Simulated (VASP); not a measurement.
# How the atoms sit in Al

Aluminum (Al), cubic, space group Fm3̄m (No. 225), a = 3.990 Å. The picture shows the structure after relaxing cell and atoms with r²SCAN in VASP.

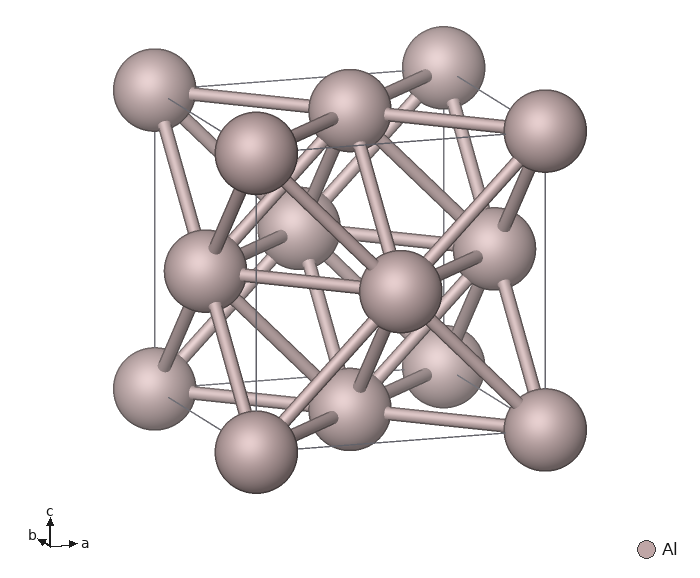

Thin lines mark the conventional cell.

Each Al has twelve Al neighbours, 2.82 Å away, at the corners of a regular cuboctahedron.

The conventional cell holds 4 formula units in 63.5 Å³, which makes a density of 2.82 g/cm³. The relaxed cell's volume is 4.3 % smaller than the measured one.

Measured cost: 32 s on 2 MPI ranks of Intel Xeon Platinum 8375C at 2.90GHz (Ice Lake), shared host (VASP, cell relaxation, r2SCAN, Al, 1 atom, k-mesh 9×9×9, cutoff 520 eV).
